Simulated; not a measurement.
# Charge states of H_i in AlP

An H interstitial, placed behind a P atom, on its antibonding side (H_i) in AlP (F4̄3m), in a supercell of 54 atoms. The total energies were computed with r²SCAN. Formation energies are given with chemical potentials of the pure elements. The solid line is the lowest formation energy, dotted lines continue each charge state, and the slope is the charge.

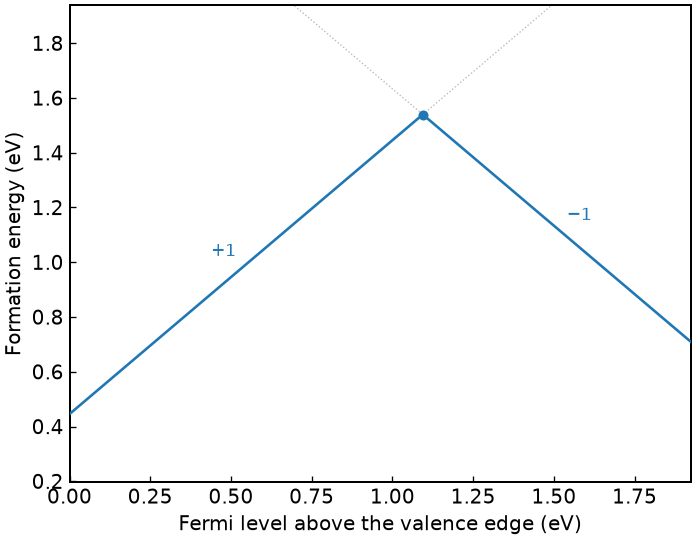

From the valence edge to the conduction edge the lowest charge state goes +1 → −1. The transition level is ε(+1/−1) = 1.09 eV, counted from the valence edge. 0 is never the lowest state: the defect goes from +1 straight to −1, which is called negative-U behaviour.

Charge states from +1 to −1 were run. Only this site was run; in some charge states another one may be lower. The corrections for finite cell size reach 0.21 eV. The gap is 1.92 eV in r²SCAN, as a rule still less than the measured one. H is taken from the pure element. If one of its compounds is more stable under these conditions, the defect costs more, by the same amount in every charge state.

Wall times in the study that this comes from, which may hold more runs than are used here, all on 4 threads of Arm Neoverse V1, shared host:

| run | level | formula | atoms | charge | k-mesh | cutoff | runs | wall time |
| --- | --- | --- | --- | --- | --- | --- | --- | --- |
| relaxation of atoms | r2SCAN | Al27P27H | 55 | -1 | 2×2×2 | 500 eV | 1 | 12 min |
| relaxation of atoms | r2SCAN, spin-polarised | Al27P27H | 55 | 0 | 2×2×2 | 500 eV | 1 | 10 min |
| relaxation of atoms | r2SCAN | Al27P27H | 55 | +1 | 2×2×2 | 500 eV | 1 | 10 min |
| relaxation of atoms | r2SCAN | AlP | 2 | 0 | 6×6×6 | 500 eV | 1 | 1.7 s |
| SCF, from a saved state | r2SCAN | Al27P27H | 55 | -1 | 2×2×2 | 500 eV | 1 | 48 s |
| SCF, from a saved state | r2SCAN, spin-polarised | Al27P27H | 55 | 0 | 2×2×2 | 500 eV | 2 | 3.4 to 3.7 min each |
| SCF and fields at the nuclei, from a saved state | r2SCAN, spin-polarised | Al27P27H | 55 | 0 | 2×2×2 | 500 eV | 1 | 95 s |
| SCF, from a saved state | r2SCAN | Al27P27H | 55 | +1 | 2×2×2 | 500 eV | 1 | 48 s |
| SCF and bands | r2SCAN | AlP | 2 | 0 | 6×6×6 | 500 eV | 1 | 2.7 s |
| place-levels (post-processing) | r2SCAN | Al27P27H | 55 | 0 | – | – | 1 | 0.3 s |

Each time is that of one step. Some steps read the files of earlier runs, which need not all be listed here.
